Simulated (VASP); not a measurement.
# Vibrational modes of TiClO

TiClO in the orthorhombic space group Pmmn. The arrows show how the atoms move in one of the vibrations at the zone centre; half a period later all arrows turn round. Modes computed with LDA in VASP, at the computed lattice constants.

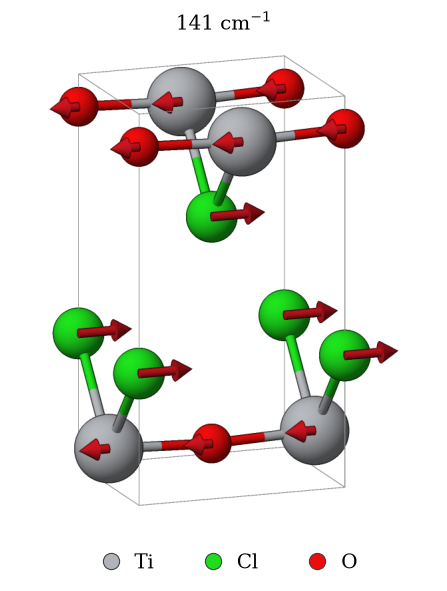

The mode at 141 cm⁻¹: Cl has 64 % of the kinetic energy.

The run (VASP, DFPT phonons, LDA, TiClO, 6 atoms, k-mesh 10×10×6, cutoff 520 eV) took 19 min on 4 MPI ranks of Intel Xeon 6975P-C (Granite Rapids), shared host.
